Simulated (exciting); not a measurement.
Consider TiO2 (Anatase), space group I4_1/amd.

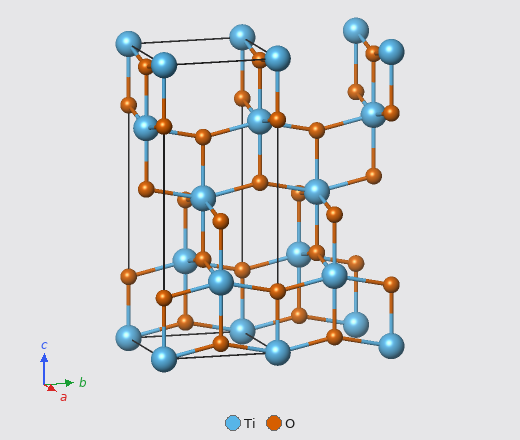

The structure (titanium blue, oxygen orange). 1×2×1 conventional cells are drawn. Some periodic images of atoms are drawn too.

```xyz
6
Lattice="-1.8921 1.8921 4.7573 1.8921 -1.8921 4.7573 1.8921 1.8921 -4.7573" Properties=species:S:1:pos:R:3 pbc="T T T"
Ti    0.0000    1.8921    2.3786
Ti    0.0000    0.0000    0.0000
O     0.0000    0.0000    7.5346
O     0.0000    1.8921    0.3987
O     0.0000    1.8921    4.3586
O     0.0000    0.0000    1.9800
```

Absorber: atom 1, with 4 O at 1.93 Å and 2 O at 1.98 Å (distorted octahedral, site symmetry -4m2). Method: exciting, all-electron LAPW+lo, PBEsol, exchange and screened direct term (singlet BSE), 3×3×5 shifted k points, 35 conduction bands, |G+q| up to 3 bohr⁻¹, full RPA screening with nempty = 60, Lorentzian half width 0.47 eV.

Question: What does the Ti K spectrum look like, and is there a bound core exciton?

Bound core exciton? Yes on this mesh: the first bright state (over 5 % of the brightest) lies at -3.20 eV from the Kohn–Sham onset and at -3.33 eV from the lowest bare transition of its own mesh. Maxima (height): 0.9 eV (0.11), 3.5 eV (0.11), 9.6 eV (0.20), 15.7 eV (1.00), 17.7 eV (0.69), 18.9 eV (0.72) and 23.6 eV (0.69).

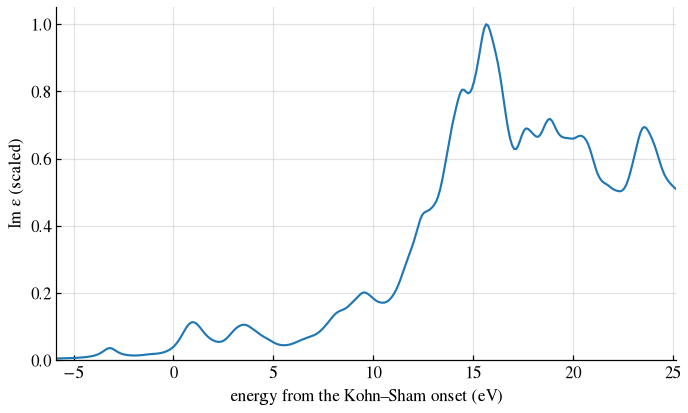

Energy from the Kohn–Sham onset, core level to the lowest empty state found on the meshes used; Im ε in relative units.

With 45 k points the binding energies are rough, and fine structure above the first lines is partly noise of the mesh. The kernel cutoff is low for a compact core orbital, so the effect of exchange is a lower bound. The zero comes from the unshifted 3×3×5 ground-state mesh; it is exact only where the band minimum lies on that mesh. The Kohn–Sham onset, 4858 eV, is no photon energy (tabulated edge of the element: 4966 eV): the scale needs a rigid shift. Bands and screening come from semilocal DFT, whose small gap overscreens. Quadrupole transitions, which feed the pre-edge, are left out. Vibrations and energy-dependent lifetimes are left out. The structure is a published determination, not relaxed.

Measured cost of this study's runs, whether or not they are used above (exciting, PBEsol, LAPW, TiO2, 6 atoms, k-mesh 3×3×5), all on 4 MPI ranks of Arm Neoverse V1, shared host:

| run | empty bands | runs | wall time |
| --- | --- | --- | --- |
| SCF | – | 2 | 92 s to 1.7 min each |
| core-level BSE | 35 | 1 | 47 min |

Each time is that of one step. Some steps read the files of earlier runs, which need not all be listed here.

[Banner, clock and machine lines of the logs are left out without a mark of their own.]

[Logs are printed without paths, hosts, clocks, repeated set-up lines and the standing remarks that a program may print on its own settings, such as how far it seeks lower states.]

[Hosts, paths, dates, database ids (printed as entryN), source tags and the programs' standing remarks are cut or masked in the printed files.]
